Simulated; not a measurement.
# LiF (Fm-3m): Li_i (8-fold void), q = +1

Wanted: the geometry of Li_i (8-fold void) at charge +1 in LiF (Fm-3m), and the states that it brings. We take a cell of 54 host atoms with 1 Li put in.

Calculated with an electronic-structure code; plane-wave PAW DFT, PBEsol; relaxation and single points of a defect supercell at fixed charge in a uniform background.

**1. The starting structure**

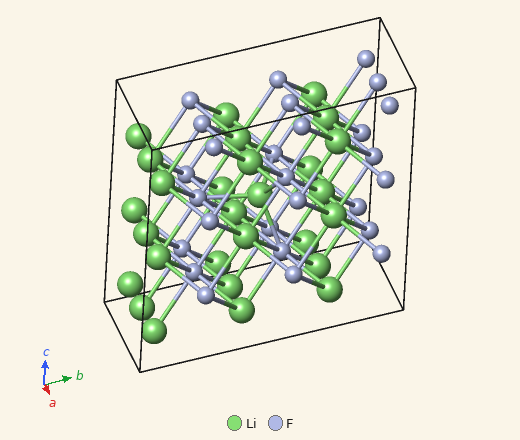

The starting structure, seen slightly off an axis (lithium green, fluorine light blue). Bonds to atoms that aren't drawn are left out.

The cell holds 55 atoms: 28 Li and 27 F. Cell: a = 8.499 Å, b = 8.499 Å, c = 8.499 Å, α = 60.0°, β = 60.0°, γ = 60.0°. It derives from LiF (space group Fm-3m). Nearest the centre at fractional (0.083, 0.750, 0.750): Li55 at 0.00 Å, Li17 at 1.73 Å, F54 at 1.73 Å, F16 at 1.73 Å, F12 at 1.73 Å, Li5 at 1.73 Å, Li13 at 1.73 Å, Li35 at 1.73 Å. The cell carries charge +1.

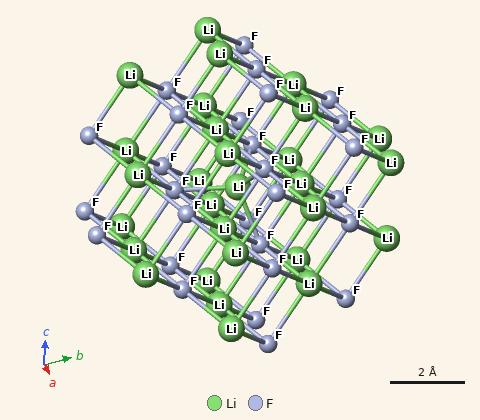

The atoms within 5 Å of the centre.

As a file:

```xyz
55
Lattice="0.0000 6.0099 6.0099 6.0099 0.0000 6.0099 6.0099 6.0099 0.0000" Properties=species:S:1:pos:R:3 pbc="T T T"
Li    0.0000    0.0000    0.0000
F     2.0033    2.0033    2.0033
Li    2.0033    2.0033    0.0000
F     4.0066    4.0066    2.0033
Li    4.0066    4.0066    0.0000
F     6.0099    6.0099    2.0033
Li    2.0033    0.0000    2.0033
F     4.0066    2.0033    4.0066
Li    4.0066    2.0033    2.0033
F     6.0099    4.0066    4.0066
Li    6.0099    4.0066    2.0033
F     8.0132    6.0099    4.0066
Li    4.0066    0.0000    4.0066
F     6.0099    2.0033    6.0099
Li    6.0099    2.0033    4.0066
F     8.0132    4.0066    6.0099
Li    8.0132    4.0066    4.0066
F    10.0165    6.0099    6.0099
Li    0.0000    2.0033    2.0033
F     2.0033    4.0066    4.0066
Li    2.0033    4.0066    2.0033
F     4.0066    6.0099    4.0066
Li    4.0066    6.0099    2.0033
F     6.0099    8.0132    4.0066
Li    2.0033    2.0033    4.0066
F     4.0066    4.0066    6.0099
Li    4.0066    4.0066    4.0066
F     6.0099    6.0099    6.0099
Li    6.0099    6.0099    4.0066
F     8.0132    8.0132    6.0099
Li    4.0066    2.0033    6.0099
F     6.0099    4.0066    8.0132
Li    6.0099    4.0066    6.0099
F     8.0132    6.0099    8.0132
Li    8.0132    6.0099    6.0099
F    10.0165    8.0132    8.0132
Li    0.0000    4.0066    4.0066
F     2.0033    6.0099    6.0099
Li    2.0033    6.0099    4.0066
F     4.0066    8.0132    6.0099
Li    4.0066    8.0132    4.0066
F     6.0099   10.0165    6.0099
Li    2.0033    4.0066    6.0099
F     4.0066    6.0099    8.0132
Li    4.0066    6.0099    6.0099
F     6.0099    8.0132    8.0132
Li    6.0099    8.0132    6.0099
F     8.0132   10.0165    8.0132
Li    4.0066    4.0066    8.0132
F     6.0099    6.0099   10.0165
Li    6.0099    6.0099    8.0132
F     8.0132    8.0132   10.0165
Li    8.0132    8.0132    8.0132
F    10.0165   10.0165   10.0165
Li    9.0148    5.0082    5.0082
```

The host's dielectric constants go in as inputs: 2.09 for the electrons alone, 9.46 with the ions, from a response run on this crystal (DFPT, PBEsol) at that run's own cell.

The cell's shortest repeat is 8.5 Å.

**2. Geometry, PBEsol**

Random displacements of about 0.05 Å break the site symmetry at the start, so that the relaxation can reach a distorted minimum if there is one. Forces are taken at one point at (¼, ¼, ¼). The cell holds 1 electron fewer than the neutral one, with a uniform background that keeps it neutral on the whole.

Contents of qp1.relax/input.yaml:

```yaml
crystal:
  lattice:
    - [0.0, 2.00329385, 2.00329385]
    - [2.00329385, 0.0, 2.00329385]
    - [2.00329385, 2.00329385, 0.0]
  atoms:
    - { symbol: Li, position: [0.0, 0.0, 0.0] }
    - { symbol: F, position: [0.5, 0.5, 0.5] }
  supercell: [3, 3, 3]
  defects: [{ interstitial: { symbol: Li, position: [0.083333, 0.75, 0.75] } }]
total_charge: 1
basis:
  ecutwfc: 420
  xc_grid: 2
hamiltonian:
  xc: pbesol
  pseudopotentials: { kind: paw, paw: { folder: soft_1 }, xc_functional: pbe }
kpoints:
  mp_grid: { grid: [1, 1, 1], shift: [0.25, 0.25, 0.25] }
scf:
  occupations: { method: fixed }
  max_iter: 100
output:
  forces: true
  charged_corrections: { epsilon: 2.09, static_epsilon: 9.46 }
relax:
  f_tol: 0.02
  max_steps: 80
  random_displacement: { amplitude: 0.05, seed: 2154 }
checkpoint:
  write: "../qp1.relax.run"
  compress: false
  write_wavefunctions: true
  write_every: 100000
```

Started as:

```bash
$ dft run input.yaml --threads 4 --pin off --max-ram 7536MiB --backend cpu --events-out ev --progress --plain --runs-dir out
```

Numbers of over 12 decimals in the logs are rounded to 6 here.

Log:

```text
[... repeated set-up lines and file paths are left out, and long positions are rounded to six places ...]
Engine: dft, x86_64-unknown-linux-gnu
Pseudopotentials: kind: paw
Pseudopotential: Li, paw, valence charge 3, recommended cutoff 420 eV (normal), soft_1/Li.paw
Pseudopotential: F, paw, valence charge 7, recommended cutoff 420 eV (normal), soft_1/F.paw
Functional definition: PBEsol
  exchange = pbesol_x
  correlation = pbesol_c
Crystal: 55 atoms, lattice volume = 434.138 Å³
Basis set: ecut = 420 eV, 8441 PW (Γ), exchange–correlation on 120×120×120 points (8 copies of the dense FFT grid, shifted against one another)
Bands: 191, of which v1, the nominal top of the filled ones, is band 136 counted from 1 (135 counted from 0)
Symmetry: 1 space group operations
k-points: 1
Non-local potential: Li, projectors of the file, l = 0: 3, l = 1: 2, l = 2: 1
Non-local potential: F, projectors of the file, l = 0: 2, l = 1: 2, l = 2: 1
PAW form: soft (Blöchl's): semilocal exchange-correlation on the pseudo side does not see the compensation charge
PAW frozen core: F, regenerated for the run's functional, and the local potential with it (the file was generated under x = pbe(κ = 0.804, μ = 0.219515), c = pbe(β = 0.066725))
PAW one-centre angular grid: Li, 110 points (default); XC on 64 Gauss nodes
PAW one-centre angular grid: F, 110 points (default); XC on 64 Gauss nodes
Initial density: superposition of atomic densities (chi_scale 0.1, normalization cell, long waves kept (reshape's long-wave potential 0.26 eV rms))
Initial wavefunctions: pseudopotential atomic-orbital guess
Functional: x = pbesol(κ = 0.804, μ = 0.123457), c = pbesol(β = 0.046)
SCF iter   1: F=—  HF=-27380.737919 eV  |F-HF|=—  |Δ(HF+E_count)|=         —  Δρ=6.43e-2  dr2=1.11e1  ethr=3.10e-3  ⟨swp⟩=4.0  Hψ=661  notcnv=0  defer=51
preconditioner: auto → Resta (q_TF=auto, 2.524 Å⁻¹)  ε∞=2.8  [insulator: Δε(μ)=7.725 eV  Ē_g=19.617 eV  n_scr=112 (ndim 8)  ℏωp=26.2 eV  f_vac=0.000  ε∞_Penn≈2.8]
SCF iter   2: F=—  HF=-27381.840368 eV  |F-HF|=—  |Δ(HF+E_count)|=    1.10e0  Δρ=3.56e-2  dr2=3.27e0  ethr=3.10e-3  ⟨swp⟩=2.0  Hψ=283  notcnv=0  defer=49
SCF iter   3: F=—  HF=-27382.685157 eV  |F-HF|=—  |Δ(HF+E_count)|=   8.45e-1  Δρ=1.63e-2  dr2=6.28e-1  ethr=1.20e-3  ⟨swp⟩=3.0  Hψ=260  notcnv=0  defer=53
SCF iter   4: F=—  HF=-27382.570497 eV  |F-HF|=—  |Δ(HF+E_count)|=   1.15e-1  Δρ=2.13e-3  dr2=1.02e-2  ethr=2.31e-4  ⟨swp⟩=2.0  Hψ=282  notcnv=0  defer=53
SCF iter   5: F=—  HF=-27382.585399 eV  |F-HF|=—  |Δ(HF+E_count)|=   1.49e-2  Δρ=4.44e-4  dr2=5.06e-4  ethr=3.75e-6  ⟨swp⟩=2.0  Hψ=283  notcnv=0  defer=53
SCF iter   6: F=—  HF=-27382.585930 eV  |F-HF|=—  |Δ(HF+E_count)|=   5.32e-4  Δρ=2.62e-4  dr2=1.60e-4  ethr=1.86e-7  ⟨swp⟩=2.0  Hψ=252  notcnv=0  defer=52
SCF iter   7: F=-27382.585911 eV  HF=-27382.585904 eV  |F-HF|=6.23e-6  |Δ(HF+E_count)|=   2.62e-5  Δρ=3.68e-5  dr2=2.93e-6  ethr=3.68e-9  ⟨swp⟩=2.0  Hψ=580  notcnv=0
SCF 1 converged in 7 iterations: F = -27382.585911 eV  dr2 = 2.93e-6
  greatest PAW one-centre occupation: 1.001 electrons in one spin orbital (limit 2), on the Li atom at site 54 (counted from 0), in its partial waves of l = 0
relax step   1: F+E_penalty+E_count = -27382.58591051 eV  Δ(F+E_penalty+E_count) = +0.000e0 eV  max|allowed force component| = 2.082e0 eV/Å  Δτ_max = 0.0000 Å  (7 SCF iters, dr2 threshold 1.00e-5 eV, accepted)
[... the SCF cycles and remarks between the steps are left out from here to the last step ...]
relax step   2: F+E_penalty+E_count = -27383.81879523 eV  Δ(F+E_penalty+E_count) = -1.233e0 eV  max|allowed force component| = 1.504e0 eV/Å  Δτ_max = 0.0837 Å  (5 SCF iters, dr2 threshold 1.00e-4 eV, accepted)
relax step   3: F+E_penalty+E_count = -27385.03727997 eV  Δ(F+E_penalty+E_count) = -1.218e0 eV  max|allowed force component| = 5.059e-1 eV/Å  Δτ_max = 0.2000 Å  (6 SCF iters, dr2 threshold 1.00e-4 eV, accepted)
relax step   4: F+E_penalty+E_count = -27385.22862718 eV  Δ(F+E_penalty+E_count) = -1.913e-1 eV  max|allowed force component| = 2.049e-2 eV/Å  Δτ_max = 0.1295 Å  (6 SCF iters, dr2 threshold 2.90e-5 eV, accepted)
relax step   5: F+E_penalty+E_count = -27385.22862861 eV  Δ(F+E_penalty+E_count) = -1.429e-6 eV  max|allowed force component| = 2.071e-2 eV/Å  Δτ_max = 0.0000 Å  (4 SCF iters, accepted)
SCF iter   1: F=—  HF=-27385.228644 eV  |F-HF|=—  |Δ(HF+E_count)|=         —  Δρ=6.37e-4  dr2=7.48e-4  ethr=4.10e-6  ⟨swp⟩=4.0  Hψ=334  notcnv=0  defer=53
SCF iter   2: F=—  HF=-27385.228848 eV  |F-HF|=—  |Δ(HF+E_count)|=   2.04e-4  Δρ=3.35e-4  dr2=2.19e-4  ethr=2.75e-7  ⟨swp⟩=1.0  Hψ=199  notcnv=0  defer=51
SCF iter   3: F=—  HF=-27385.228972 eV  |F-HF|=—  |Δ(HF+E_count)|=   1.24e-4  Δρ=1.21e-4  dr2=3.72e-5  ethr=8.04e-8  ⟨swp⟩=2.0  Hψ=271  notcnv=0  defer=46
SCF iter   4: F=—  HF=-27385.229141 eV  |F-HF|=—  |Δ(HF+E_count)|=   1.70e-4  Δρ=1.84e-5  dr2=7.47e-7  ethr=1.37e-8  ⟨swp⟩=2.0  Hψ=251  notcnv=0  defer=46
SCF iter   5: F=-27385.229142 eV  HF=-27385.229142 eV  |F-HF|=2.53e-8  |Δ(HF+E_count)|=   6.29e-7  Δρ=5.17e-6  dr2=6.62e-8  ethr=3.68e-11  ⟨swp⟩=4.0  Hψ=487  notcnv=0
SCF 6 converged in 5 iterations: F = -27385.229142 eV  dr2 = 6.62e-8
relax step   6: F+E_penalty+E_count = -27385.22914189 eV  Δ(F+E_penalty+E_count) = -5.133e-4 eV  max|allowed force component| = 6.544e-3 eV/Å  Δτ_max = 0.0092 Å  (5 SCF iters, accepted)
NSCF: frozen V_eff on 1 k-points
the band table was solved once a step of the walk had ended and its energy, with any forces and stress, was formed, with the checks that follow a solve (913 applications of the Hamiltonian). They found nothing against the state; [...]
SCF converged after 5 iterations
Free energy (F): -27385.229142 eV
Harris-Foulkes:  -27385.229142 eV  (|F-HF|=2.53e-8)
Internal energy: -27385.229142 eV  (E = F + TS)
E sigma→0 (E₀):  -27385.229142 eV
Fermi energy:    1.126245 eV
--- Per-component energies (eV) ---
  E_band       = -3190.622577
  E_kinetic    = 5839.746356
  E_local      = -17555.267100  (includes V_loc(G=0)·N_el)
  E_nonlocal   = 1821.602889
  E_hartree    = 6066.864221
  E_xc         = -2321.890315
  E_vxc        = -2999.636126  (∫ρ·V_xc dr)
  E_paw        = -5987.904809  (= ΣΔE_a)
  E_vpaw       = -2430.800688  (= ΣTr[D̂ρ^β])
  E_aug_tail   = 0.026522  (compensation charges beyond the density's cutoff)
  E_ewald      = -15249.552857
  E_core_change = 1.145952  (= ΣΔE_core)
  E_smearing   = -0.000000  (= −TS)
  E_closure    = -0.000000  (closes the sum)
  E_deformation_potential = 16.159297  (in the stress; not in F)
  Σ components = -27385.229142   (vs F -27385.229142, Δ=0.00e0)
--- Forces (eV/Å), atoms counted from 1 ---
  atom   1  Li     0.00071832    -0.00016433     0.00036323
  atom   2  F     -0.00002282    -0.00003272     0.00008634
  [... 2 atoms left out ...]
  atom   5  Li    -0.00044631     0.00029851    -0.00015824
  [... 6 atoms left out ...]
  atom  12  F     -0.00282840     0.00156916    -0.00300575
  atom  13  Li    -0.00012533    -0.00023593    -0.00001162
  [... 2 atoms left out ...]
  atom  16  F     -0.00361139    -0.00170455     0.00235141
  atom  17  Li    -0.00046292    -0.00055668    -0.00032582
  atom  18  F     -0.00350562    -0.00282000    -0.00188060
  [... 16 atoms left out ...]
  atom  35  Li     0.00037897    -0.00049651    -0.00011674
  [... 12 atoms left out ...]
  atom  48  F      0.00027762    -0.00034085    -0.00021422
  [... 5 atoms left out ...]
  atom  54  F     -0.00102570     0.00102794     0.00051758
  atom  55  Li     0.00654495     0.00210264     0.00325567
  max |Σ_I F_I| component: 5.86e-5 eV/Å
--- Charged-cell corrections in eV (Makov–Payne, q = +1.000 e, ε = 9.460) ---
  F (periodic)     = -27385.229142  (uncorrected; the corrections below are reported, never added to it)
  E_corr1          = +0.290309  (monopole, q²α_M/2εL)
  F Makov-Payne    = -27384.938833  (F + E_corr1; no measured alignment; for a localised charge, not one spread in a band: unchecked)
  no potential alignment in this run, which stands beside a crystal: run the host's input off dft write-host-input, and read the two finished runs by dft place-levels (neither reads a slab, a wire or a sheet, whose cell leaves a vacuum)
--- Band table (eV) ---
  k-point 0: bands = ["-39.5932", "-39.3793", "-39.3719", "-39.3716", [... 183 left out ...] "18.4442", "18.4898", "18.4903", "18.9945"]
--- Relaxed structure (6 steps of the walk, 6 accepted, 0 SCFs on fresh bases) ---
  F+E_penalty+E_count = -27385.22914189 eV   max|allowed force component| = 6.544e-3 eV/Å
  atoms:
    - { symbol: Li, position: [-0.001352, 0.002399, 0.003053] }
    - { symbol: F, position: [0.165543, 0.167195, 0.167830] }
    [... 2 atoms left out ...]
    - { symbol: Li, position: [-0.018093, 0.052773, 0.649951] }
    [... 6 atoms left out ...]
    - { symbol: F, position: [0.165906, 0.500555, 0.833996] }
    - { symbol: Li, position: [-0.018078, 0.649364, 0.053420] }
    [... 2 atoms left out ...]
    - { symbol: F, position: [0.165754, 0.833423, 0.501231] }
    - { symbol: Li, position: [-0.018556, 0.648936, 0.649513] }
    - { symbol: F, position: [0.165584, 0.833147, 0.833873] }
    [... 16 atoms left out ...]
    - { symbol: Li, position: [0.385228, 0.649343, 0.650029] }
    [... 12 atoms left out ...]
    - { symbol: F, position: [0.831266, 0.498711, 0.834323] }
    [... 5 atoms left out ...]
    - { symbol: F, position: [0.832881, 0.833422, 0.834024] }
    - { symbol: Li, position: [0.082253, 0.749832, 0.750524] }
```

Run time: 19 s. Hardware: 4 threads of Intel Xeon Platinum 8375C at 2.90GHz (Ice Lake), shared host; peak memory 0.87 GiB; 64 s of CPU time.

Relaxation path:

| step | energy less that of the first step (eV) | largest force component (eV/Å) |
| --- | --- | --- |
| 1 | 0.0000 | 2.0824 |
| 2 | -1.2329 | 1.5043 |
| 3 | -2.4514 | 0.5059 |
| 4 | -2.6427 | 0.0205 |
| 5 | -2.6427 | 0.0207 |
| 6 | -2.6432 | 0.0065 |

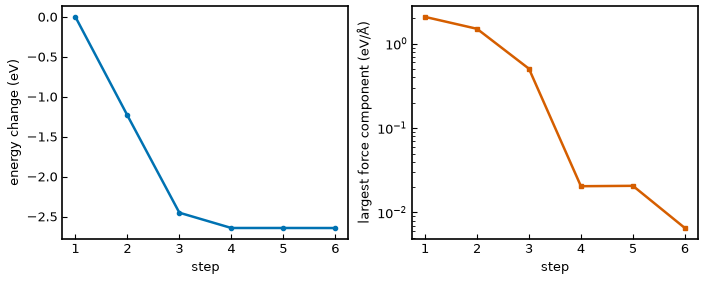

Energy and largest force along the relaxation.

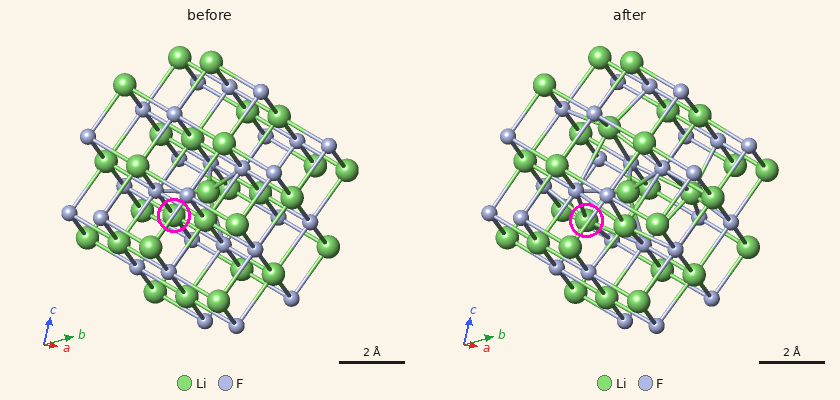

Before and after: the atoms that start within 5 Å of the centre. Li17, which moves most, is ringed if it is among them.

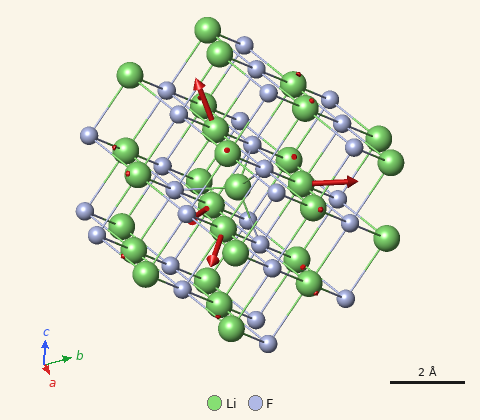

Displacements in the relaxation from the typed sites near the centre, exaggerated, the mean shift taken out; the longest in the cell stands for 0.37 Å.

The atoms that moved most (Å, from the sites as typed, ahead of the random displacement, the mean shift of all atoms taken out):

| atom | dx | dy | dz | length |
| --- | --- | --- | --- | --- |
| Li17 | -0.215 | -0.215 | -0.215 | 0.372 |
| Li13 | 0.212 | 0.212 | -0.209 | 0.366 |
| Li5 | 0.212 | -0.209 | 0.212 | 0.365 |
| Li35 | -0.209 | 0.212 | 0.211 | 0.365 |
| Li25 | -0.010 | 0.028 | -0.010 | 0.031 |
| Li23 | 0.010 | 0.010 | 0.028 | 0.031 |
| Li37 | 0.028 | -0.010 | -0.010 | 0.031 |
| Li21 | -0.010 | -0.010 | 0.028 | 0.031 |

The largest force component ends at 0.0065 eV/Å, within the tolerance of 0.02 eV/Å. The energy fell by 2.64 eV, counted from the randomly displaced start.

Neighbours of Li55 at the end:

| atom | distance (Å) |
| --- | --- |
| F12 | 1.730 |
| F16 | 1.730 |
| F54 | 1.731 |
| F18 | 1.735 |
| Li17 | 2.101 |
| Li13 | 2.102 |
| Li5 | 2.102 |
| Li35 | 2.103 |

[end of part 1 of 2]

[Logs are printed without paths, hosts, clocks, repeated set-up lines and the standing remarks that a program may print on its own settings, such as how far it seeks lower states.]

[Hosts, paths, dates, database ids (printed as entryN), source tags and the programs' standing remarks are cut or masked in the printed files.]

[A defect's name tells the site on which it was built; relaxed atoms can leave that site.]

[For some hosts the program warned that the k-mesh of the response run may be too coarse for force constants and the static dielectric constant; such warnings are not shown here.]
